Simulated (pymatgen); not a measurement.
# Al₂HgSe₄ seen with X-rays and with neutrons

Al₂HgSe₄, cubic, space group Fd3̄m (No. 227), a = 10.854 Å (computed by DFT). The two patterns below are simulations from the same structure, for X-rays of 0.4592 Å and neutrons of 1.909 Å (without magnetic scattering). The axis Q = 4π sin θ/λ doesn’t depend on the wavelength, so lines of the same planes stand at the same place.

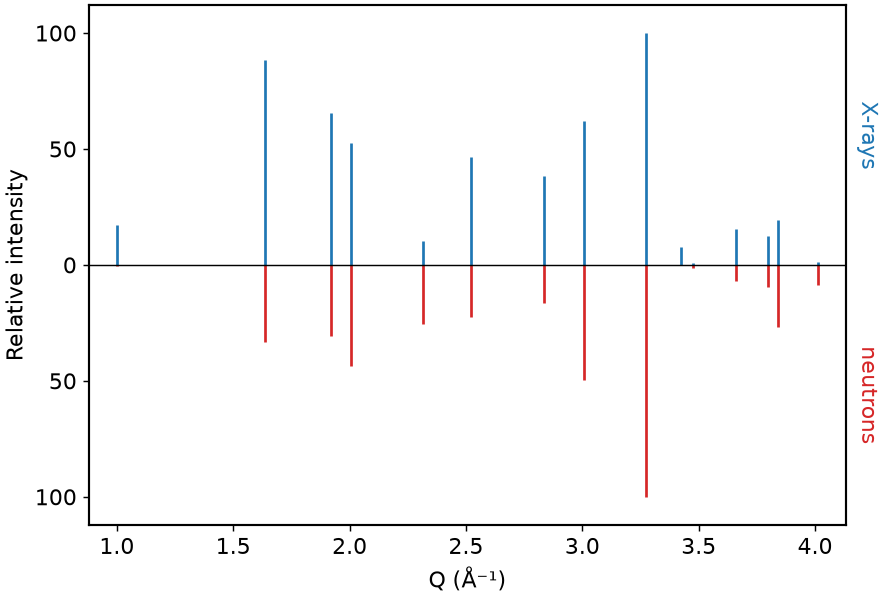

(440), at d = 1.919 Å, is the strongest line with both in the range shown. (220) goes from 88 % with X-rays to 33 % with neutrons. X-rays scatter from electrons, so Hg with 80 of them outweighs Al with 13, and the atoms' scattering falls off towards high Q. Neutrons scatter from nuclei, without such a fall-off, and with scattering lengths that have nothing to do with the number of electrons: 12.7 fm for Hg, 8.0 fm for Se and 3.4 fm for Al. The X-ray pattern was computed with the atoms at rest, the neutron pattern with B factors of 0.9 to 1.4 Å². Both patterns are scaled to their strongest line in the range shown; lines under about 0.5 % are missing. The structure is taken as given: this run doesn't tell whether it is the form that the compound takes at room conditions.

Run times and hardware (pymatgen, Al2HgSe4), all on 1 thread of Arm Neoverse V2, shared host:

| run | wall time |
| --- | --- |
| X-ray powder pattern | 1.5 s |
| neutron powder pattern | 1.5 s |
